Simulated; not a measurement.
**Single-point calculation of MnO₂**

The run: single-point calculation of MnO₂ (Pnnm, 6 atoms in the cell). Method and program: DFT PBE+U, scalar-relativistic, plane waves, PAW, Ueff = 3.9 eV on Mn d, spin-polarised.

The structure derives from a Materials Project entry. Figures and captions count atoms from 1; the log counts them from 0 in places.

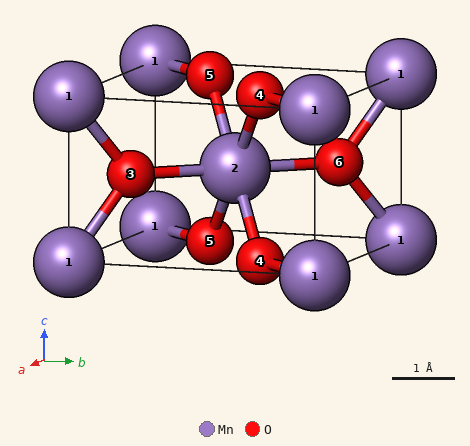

*The input geometry (ball-and-stick view of the cell of the calculation, seen slightly off an axis; atoms are numbered from 1 in the order of the input).*

Near neighbours in the crystal (not all of them lie inside the picture): Mn has 6 O at 1.78 to 1.80 Å; O has 3 Mn at 1.78 to 1.80 Å.

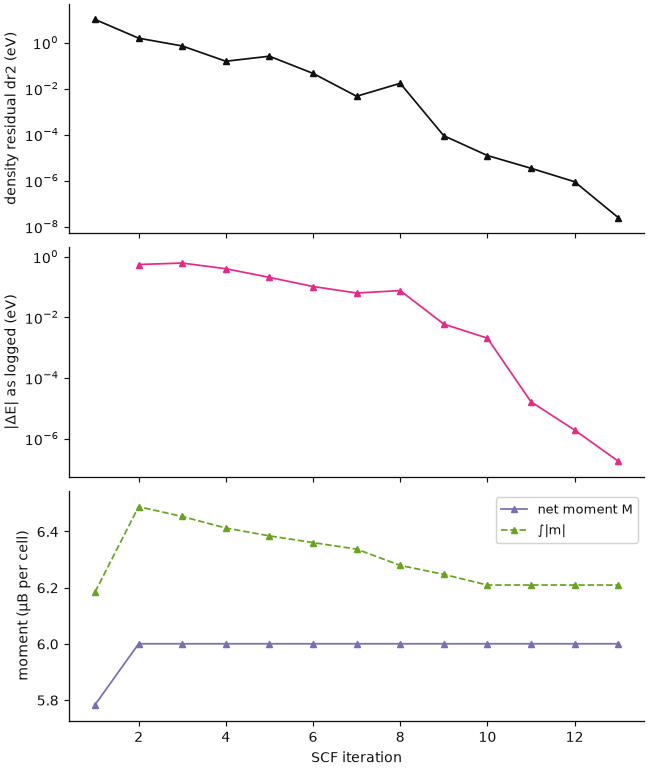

*Convergence of the self-consistent field: density residual dr2, size of the energy change and magnetic moment against the SCF iteration.*

The residual comes down, with one marked jump up, by a factor of about 4, at step 8. The net moment goes from 5.8 to 6.0 μB per cell.

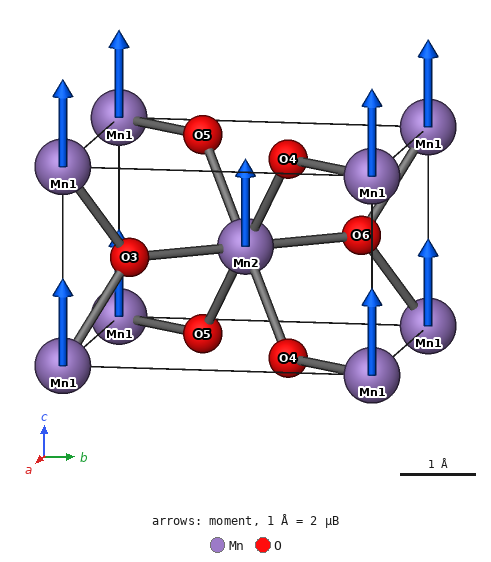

*Magnetic moments of the sites as blue arrows (ball-and-stick view of the cell of the calculation, seen slightly off an axis; atoms are numbered from 1 in the order of the input); small moments hardly show. The run is collinear, so the axis drawn is arbitrary.*

Site moments: Mn1, Mn2 (2.40 μB); all 4 O atoms (0.05 μB). They are counted near the atoms and needn't add up to the moment of the cell.

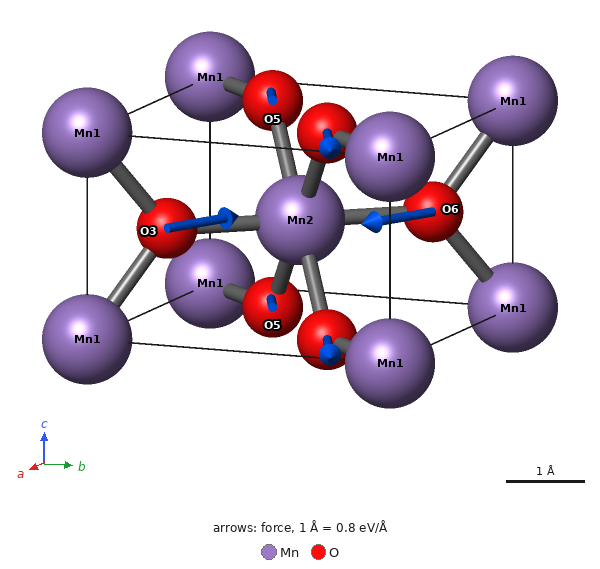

*Forces on the atoms as blue arrows (ball-and-stick view of the cell of the calculation, seen slightly off an axis; atoms are numbered from 1 in the order of the input).*

The largest act on all 4 O atoms (1.01 eV/Å). The geometry is not a stationary point of this energy.

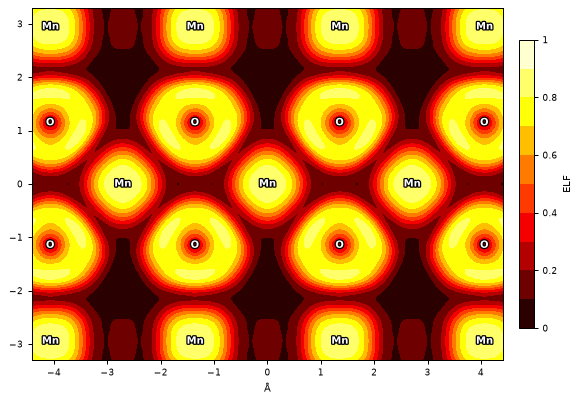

*ELF on the (110) plane of the conventional cell.*

Atoms in the plane: Mn and O. Mn–O (1.78 Å): the ELF is about 0.30 at the midpoint. The strong features right at Mn lie inside the PAW spheres (semicore, d or f shells) and say nothing about bonding. In a PAW calculation such maps are meaningful between the atoms, not at the nuclei.

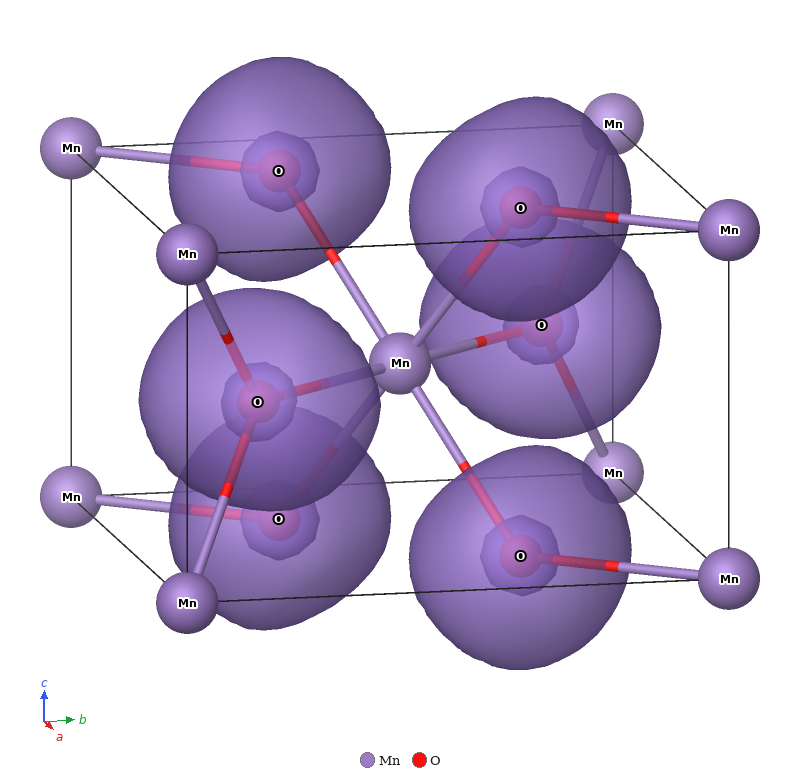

*Isosurface of the electron localisation function at 0.6 (purple), seen slightly off an axis. Only the valence region is drawn (cores and ρ < 0.01 e/Å³ removed). Sticks mark near contacts. The outline is the cell set on symmetry axes.*

Along the contacts the grid gives the following. Mn–O (1.78 Å): the ELF is about 0.30 at the midpoint.

The input and output of the run follow.

## Input
```yaml
crystal:
  lattice:
    - [4.1022170651, 0.0, 0.0]
    - [0.0, 4.2270070567, 0.0]
    - [0.0, 0.0, 2.7115333523]
  atoms:
    - { symbol: Mn, position: [0.0, 0.0, 0.0], spin: 2.66 }
    - { symbol: Mn, position: [0.5, 0.5, 0.5], spin: 2.66 }
    - { symbol: O, position: [0.78600764, 0.17703733, 0.5], spin: -0.05 }
    - { symbol: O, position: [0.71399236, 0.67703733, 0.0], spin: -0.05 }
    - { symbol: O, position: [0.28600764, 0.32296267, 0.0], spin: -0.05 }
    - { symbol: O, position: [0.21399236, 0.82296267, 0.5], spin: -0.05 }
magnetization:
  spin_polarized: true
basis:
  ecutwfc: 420
  fft_grid_basis: typed
kpoints:
  mp_grid: { grid: [6, 6, 10] }
hamiltonian:
  xc: pbe
  hubbard: { sites: [{ species: Mn, l: d, u_eff: 3.9 }] }
  pseudopotentials: { kind: paw }
scf:
  occupations: { method: gaussian, width: 0.05 }
output:
  forces: true
  stress: true
  eigenvalues: true
  bader: true
  write_density: true
  volumetric_format: npy
  populations: true
  elf: true
```

Run as:
```bash
dft run input.yaml --threads 2 --pin off --max-ram 4096MiB --backend cpu --events-out ev --progress --plain --runs-dir out
```

## The program's output
```
Mn: projections on atomic orbitals take those of the free atom [Ne] 3s2 3p6 3d5 4s2, of charge +0.00 (hamiltonian.pseudopotentials.projection_atoms); the dataset's partial waves leave at most 9.0e-7 of an orbital's norm unspanned inside its sphere
O: projections on atomic orbitals take those of the free atom [He] 2s2 2p4, of charge +0.00 (hamiltonian.pseudopotentials.projection_atoms); the dataset's partial waves leave at most 1.9e-8 of an orbital's norm unspanned inside its sphere
Engine: dft, aarch64-unknown-linux-gnu
Pseudopotentials: kind: paw
Pseudopotential: Mn, paw, valence charge 15, recommended cutoff 420 eV (normal), Mn.paw
Pseudopotential: O, paw, valence charge 6, recommended cutoff 420 eV (normal), O.paw
Functional definition: PBE
  parameter kappa = 0.804
  parameter beta = 0.06672455060314922
  exchange = pbe_x(kappa = kappa, mu = beta*pi^2/3)
  correlation = pbe_c(beta = beta)
Crystal: 6 atoms, lattice volume = 47.018 Å³
Basis set: ecut = 420 eV, 931 PW (Γ), exchange–correlation on 60×60×40 points (8 copies of the dense FFT grid, shifted against one another)
Bands: 36, of which v1, the nominal top of the filled ones, is band 27 counted from 1 (26 counted from 0)
Symmetry: 8 space group operations
Space group: Pnnm (ITA 58), of the structure as read, at distance tolerance 3.6e-5 Å
Magnetic group: BNS 58.393 (UNI 491), of the structure as read, at distance tolerance 3.6e-5 Å
k-points: 96 of 360
Non-local potential: Mn, projectors of the file, l = 0: 3, l = 1: 2, l = 2: 3, l = 3: 1
Non-local potential: O, projectors of the file, l = 0: 2, l = 1: 2, l = 2: 1
PAW form: soft (Blöchl's): semilocal exchange-correlation on the pseudo side does not see the compensation charge
PAW one-centre angular grid: Mn, 590 points (default); XC on 64 Gauss nodes
PAW one-centre angular grid: O, 110 points (default); XC on 64 Gauss nodes
Initial density: superposition of atomic densities (chi_scale 0.1, normalization cell, long waves kept (reshape's long-wave potential 0.00 eV rms))
Starting moments: Σ|m| = 5.52 μB on 6 of 6 sites
Initial wavefunctions: pseudopotential atomic-orbital guess
Functional: x = pbe(κ = 0.804, μ = 0.2195149727645171), c = pbe(β = 0.06672455060314922)
SCF iter   1: F=—  HF=-10059.308372 eV  |F-HF|=—  |Δ(HF+E_count)|=         —  Δρ=1.16e-1 (↑1.16e-1 ↓4.80e-2)  dr2=1.01e1  dr2_m=9.34e-1  M=5.783 μB ∫|m|=6.184 μB  β_m=1.00  ethr=3.10e-3  ⟨swp⟩=5.5  Hψ=23850  notcnv=0  defer=2
preconditioner: auto → Kerker (q_TF=auto, 2.792 Å⁻¹)  [metal: Δε(μ)=0.004 eV  Ē_g=12.137 eV  σ=0.050 eV  W_gap=0.04  n_scr=18 (ndim 8)  ℏωp=33.4 eV  f_vac=0.000  D(μ)=2.85/eV (n_scr^D=30)]
spin=Collinear: Kerker preconditioning applied to the charge; magnetization (m = ρ↑ − ρ↓) channel mixes plain (no charge-response kernel on spin).
SCF iter   2: F=—  HF=-10058.760928 eV  |F-HF|=—  |Δ(HF+E_count)|=   5.47e-1  Δρ=4.24e-2 (↑4.24e-2 ↓3.94e-2)  dr2=1.55e0  dr2_m=1.76e-1  M=6.000 μB ∫|m|=6.488 μB  β_m=0.30  ethr=3.10e-3  ⟨swp⟩=3.0  Hψ=15752  notcnv=0  defer=357
preconditioner: auto → Resta (q_TF=auto, 2.792 Å⁻¹)  ε∞=7.8  [insulator: Δε(μ)=0.067 eV  Ē_g=12.812 eV  σ=0.050 eV  W_gap=0.64  n_scr=18 (ndim 8)  ℏωp=33.4 eV  f_vac=0.000  D(μ)=0.06/eV (n_scr^D=0)  ε∞_Penn≈7.8]
spin=Collinear: Resta preconditioning applied to the charge; magnetization (m = ρ↑ − ρ↓) channel mixes plain (no charge-response kernel on spin).
SCF iter   3: F=—  HF=-10059.371543 eV  |F-HF|=—  |Δ(HF+E_count)|=   6.11e-1  Δρ=3.06e-2 (↑3.06e-2 ↓2.44e-2)  dr2=7.11e-1  dr2_m=8.41e-2  M=6.000 μB ∫|m|=6.453 μB  β_m=0.30  ethr=2.87e-3  ⟨swp⟩=2.0  Hψ=8402  notcnv=0  defer=382
SCF iter   4: F=—  HF=-10059.768564 eV  |F-HF|=—  |Δ(HF+E_count)|=   3.97e-1  Δρ=1.59e-2 (↑1.59e-2 ↓1.35e-2)  dr2=1.54e-1  dr2_m=3.67e-2  M=6.000 μB ∫|m|=6.412 μB  β_m=1.00  ethr=1.32e-3  ⟨swp⟩=3.0  Hψ=13076  notcnv=0  defer=382
SCF iter   5: F=—  HF=-10059.974475 eV  |F-HF|=—  |Δ(HF+E_count)|=   2.06e-1  Δρ=1.45e-2 (↑1.45e-2 ↓1.25e-2)  dr2=2.55e-1  dr2_m=4.41e-3  M=6.000 μB ∫|m|=6.384 μB  β_m=0.30  ethr=2.86e-4  ⟨swp⟩=3.4  Hψ=13727  notcnv=0  defer=382
SCF iter   6: F=—  HF=-10060.077791 eV  |F-HF|=—  |Δ(HF+E_count)|=   1.03e-1  Δρ=6.51e-3 (↑6.51e-3 ↓4.81e-3)  dr2=4.57e-2  dr2_m=2.14e-3  M=6.000 μB ∫|m|=6.360 μB  β_m=0.30  ethr=2.86e-4  ⟨swp⟩=2.6  Hψ=10342  notcnv=0  defer=382
Mixer restart at iter 6: flushing history
spin-set hold released at iteration 6 (site moments contracting): the magnetisation degrees of freedom join the quasi-Newton model from the next iteration; the mixer history was flushed
SCF iter   7: F=—  HF=-10060.140707 eV  |F-HF|=—  |Δ(HF+E_count)|=   6.29e-2  Δρ=3.23e-3 (↑3.23e-3 ↓2.21e-3)  dr2=4.63e-3  dr2_m=1.97e-3  M=6.000 μB ∫|m|=6.337 μB  β_m=0.54  ethr=8.46e-5  ⟨swp⟩=2.2  Hψ=9328  notcnv=0  defer=383
SCF iter   8: F=—  HF=-10060.216199 eV  |F-HF|=—  |Δ(HF+E_count)|=   7.55e-2  Δρ=5.69e-3 (↑5.69e-3 ↓1.54e-3)  dr2=1.69e-2  dr2_m=3.05e-3  M=6.000 μB ∫|m|=6.279 μB  β_m=0.53  ethr=8.57e-6  ⟨swp⟩=2.0  Hψ=13203  notcnv=0  defer=383
SCF iter   9: F=—  HF=-10060.222135 eV  |F-HF|=—  |Δ(HF+E_count)|=   5.94e-3  Δρ=2.36e-3 (↑1.96e-3 ↓2.36e-3)  dr2=8.92e-5  dr2_m=1.97e-3  M=6.000 μB ∫|m|=6.247 μB  β_m=0.76  ethr=8.57e-6  ⟨swp⟩=2.0  Hψ=13167  notcnv=0  defer=383
SCF iter  10: F=—  HF=-10060.224177 eV  |F-HF|=—  |Δ(HF+E_count)|=   2.04e-3  Δρ=2.26e-4 (↑2.26e-4 ↓1.96e-4)  dr2=1.23e-5  dr2_m=1.03e-5  M=6.000 μB ∫|m|=6.209 μB  β_m=0.86  ethr=1.65e-7  ⟨swp⟩=2.7  Hψ=13841  notcnv=0  defer=383
SCF iter  11: F=—  HF=-10060.224193 eV  |F-HF|=—  |Δ(HF+E_count)|=   1.63e-5  Δρ=8.28e-5 (↑8.28e-5 ↓7.02e-5)  dr2=3.44e-6  dr2_m=6.44e-7  M=6.000 μB ∫|m|=6.209 μB  β_m=0.93  ethr=2.27e-8  ⟨swp⟩=2.0  Hψ=11376  notcnv=0  defer=383
SCF iter  12: F=—  HF=-10060.224195 eV  |F-HF|=—  |Δ(HF+E_count)|=   1.91e-6  Δρ=3.70e-5 (↑3.70e-5 ↓2.34e-5)  dr2=8.93e-7  dr2_m=5.82e-8  M=6.000 μB ∫|m|=6.209 μB  β_m=0.90  ethr=6.38e-9  ⟨swp⟩=2.0  Hψ=10187  notcnv=0  defer=383
SCF iter  13: F=-10060.224195 eV  HF=-10060.224195 eV  |F-HF|=3.08e-9  |Δ(HF+E_count)|=   1.80e-7  Δρ=5.84e-6 (↑5.84e-6 ↓3.83e-6)  dr2=2.48e-8  dr2_m=2.15e-9  M=6.000 μB ∫|m|=6.209 μB  ethr=1.85e-10  ⟨swp⟩=9.0  Hψ=34843  notcnv=0
SCF 1 converged in 13 iterations: F = -10060.224195 eV  dr2 = 2.48e-8
  greatest PAW one-centre occupation: 1.000 electrons in one spin orbital (limit 2), on the Mn atom at site 1 (counted from 0), in its partial waves of l = 0
WARN: an SCF from ferrimagnetic starting moments (-2.77, 2.77, -0.05, -0.05, -0.05, -0.05 Bohr magnetons, atom by atom) was not made, by what the run has read of turns of its moments that order reads lower: the deck asks for what bars it, or types moments that do (magnetization.spin_polarized, in the input reference, names some of the keys), or the run goes by scf.lower_state_search: light, the default, which as a rule tries one only behind a close that has lost an order of both signs, or on which an open d or half-filled 4f shell of a PAW file has lost a moment that was set nearer to Hund's than to what is left; or, under a Hubbard U, one that names an f shell that the input leaves bare beside given moments, or a larger moment for a shell of low spin that is given one. standard, with a start from the atoms, tries one behind each close (in a relaxation, ahead of its steps or at their end). To set out from that order, type those moments (crystal.atoms[].spin; where shells were raised to Hund's moment, beside crystal.symmetry.detect: false) under scf.lower_state_search: light. The bands of the close that named these starting moments, or of the one ahead of a search that led to it (under cold or Methfessel-Paxton smearing those of the Gaussian ahead of it) read a cost of -203.64 meV for the turn to them, carried on from a small turn (-203.64 by the pairs of d shells alone)
SCF converged after 13 iterations
Magnetization: 6.0000 μB (30.0000 up, 24.0000 down)
Absolute magnetization: 6.2342 μB (∫|ρ↑−ρ↓|, with the PAW one-centre terms)
Spin contamination: 0.0674 ħ² per cell (⟨S²⟩ above its minimum at these occupations)
Per-site moments (μB) at R_I (Å): [(2.4002971510478415, 0.7342872671072885), (2.4002971510478406, 0.7342872671072884), (0.052785613222007303, 0.7342872671072885), (0.05278561322200715, 0.7342872671072885), (0.052785613222007206, 0.7342872671072884), (0.052785613222007303, 0.7342872671072885)]
Free energy (F): -10060.224195 eV
Harris-Foulkes:  -10060.224195 eV  (|F-HF|=3.08e-9)
Internal energy: -10060.224195 eV  (E = F + TS)
E sigma→0 (E₀):  -10060.224195 eV
Fermi energy:    14.172845 eV
--- Per-component energies (eV) ---
  E_band       = -448.739362
  E_kinetic    = 1325.304858
  E_local      = -5030.897171  (includes V_loc(G=0)·N_el)
  E_nonlocal   = 666.129827
  E_hartree    = 1995.493505
  E_xc         = -528.684592
  E_vxc        = -676.322832  (∫ρ·V_xc dr)
  E_hubbard    = 5.268477  (on-site DFT+U / exact-exchange correction)
  E_vhub       = -9.100930  (the Hubbard potential's part of the band-sum identity)
  E_paw        = -3220.817906  (= ΣΔE_a)
  E_vpaw       = -714.838822  (= ΣTr[D̂ρ^β])
  E_aug_tail   = 0.009941  (compensation charges beyond the density's cutoff)
  E_ewald      = -5272.031135
  E_smearing   = -0.000000  (= −TS)
  E_closure    = 0.000000  (closes the sum)
  Σ components = -10060.224195   (vs F -10060.224195, Δ=0.00e0)
--- Forces (eV/Å), atoms counted from 1 ---
  atom   1  Mn     0.00000000    -0.00000000     0.00000000
  atom   2  Mn     0.00000000     0.00000000     0.00000000
  atom   3  O     -0.91528342     0.42012489     0.00000000
  atom   4  O      0.91528342     0.42012489     0.00000000
  atom   5  O     -0.91528342    -0.42012489     0.00000000
  atom   6  O      0.91528342    -0.42012489     0.00000000
  max |Σ_I F_I| component: 1.11e-16 eV/Å
--- Stress (GPa, compression-positive) ---
       66.416042       0.000000       0.000000
        0.000000      66.975135       0.000000
        0.000000       0.000000      84.829365
  P = ⅓ Tr σ = 72.7402 GPa (727.402 kbar)
--- Band table (eV; the first three rows and the last of 192) ---
  k-point 0 ↑: bands = ["-68.2782", "-68.2716", "-37.0156", "-36.9982", "-36.9979", "-36.9819", "-36.9261", "-36.9133", "-7.1723", "-4.8587", "-4.0815", "-4.0749", "4.2266", "4.9275", "5.0076", "7.0256", "7.0985", "9.0397", "9.1393", "9.4319", "9.5428", "9.5540", "9.8130", "10.2127", "10.2728", "12.3894", "12.8922", "12.9608", "13.1185", "13.4155", "14.5620", "17.7443", "17.7572", "18.5839", "23.4012", "25.8265"]
  k-point 1 ↑: bands = ["-68.2761", "-68.2697", "-37.0362", "-37.0194", "-36.9942", "-36.9779", "-36.9252", "-36.9123", "-7.0377", "-4.8002", "-4.1208", "-4.1131", "4.4100", "5.0819", "5.1385", "6.8154", "6.9686", "9.0288", "9.2183", "9.2535", "9.3625", "9.4448", "9.7049", "10.0904", "10.6024", "12.2375", "12.9807", "13.0432", "13.0837", "13.2658", "14.7604", "17.4883", "17.5209", "18.4122", "23.7234", "26.3131"]
  k-point 2 ↑: bands = ["-68.2704", "-68.2649", "-37.0897", "-37.0754", "-36.9834", "-36.9672", "-36.9232", "-36.9100", "-6.6579", "-4.6648", "-4.2234", "-4.2140", "4.9232", "5.5158", "5.5221", "6.4557", "6.7050", "8.4443", "8.6957", "8.9972", "9.1073", "9.1116", "10.2285", "10.5142", "10.5992", "11.8923", "12.8770", "12.9488", "13.1699", "13.1903", "15.1683", "17.0150", "17.0845", "17.9041", "24.5746", "27.4933"]
  k-point 95 ↓: bands = ["-65.0369", "-65.0369", "-34.1514", "-34.1514", "-33.8097", "-33.8097", "-33.7682", "-33.7682", "-4.4810", "-4.4810", "-4.4441", "-4.4441", "6.7399", "6.7399", "7.0021", "7.0021", "8.6076", "8.6076", "9.5327", "9.5327", "12.0323", "12.0323", "12.5082", "12.5082", "16.2182", "16.2182", "16.7038", "16.7038", "16.7268", "16.7268", "18.5252", "18.5252", "18.6937", "18.6937", "26.5853", "26.5853"]
Occupation matrices written to [file]
--- Löwdin populations: 6 sites ---
  site symbol       q [e]    m [muB]
     0     Mn     13.6101     2.7932
     1     Mn     13.6101     2.7932
     2      O      6.6467     0.0928
     3      O      6.6467     0.0928
     4      O      6.6467     0.0928
     5      O      6.6467     0.0928
  spilling = 0.003573 (of n_electrons = 54.000000)
--- Bader charges: 6 sites ---
  site symbol  charge [e]  shift [e]    m [muB]
     0     Mn      2.0142     0.0172     2.7676
     1     Mn      2.0142     0.0172     2.7676
     2      O     -1.0071     0.0086     0.1162
     3      O     -1.0071     0.0086     0.1162
     4      O     -1.0071     0.0086     0.1162
     5      O     -1.0071     0.0086     0.1162
  estimated error of the sums over rays = 3.6e-4 e
```

## Key numbers

- outcome: converged
- space group (tolerance 0.01 Å): Pnnm (58)
- electrons treated: 54
- free energy: −10060.2242 eV
- Fermi energy: 14.173 eV
- gap on the k-point mesh: 0.78 eV
- net moment of the cell: 6.00 μB
- integrated absolute moment: 6.23 μB
- pressure: 72.74 GPa
- largest force (length of the vector): 1.007 eV/Å
- hardware: 2 threads of Arm Neoverse N1, 98 GiB of memory available, shared host
- wall time: 68 s (CPU time 2.2 min)
- peak memory: 0.61 GiB

The electronic state found may not be the lowest one. Warnings of the run: another magnetic order may lie lower. The cell is under a pressure of 73 GPa at this level, so it is not at its equilibrium volume.
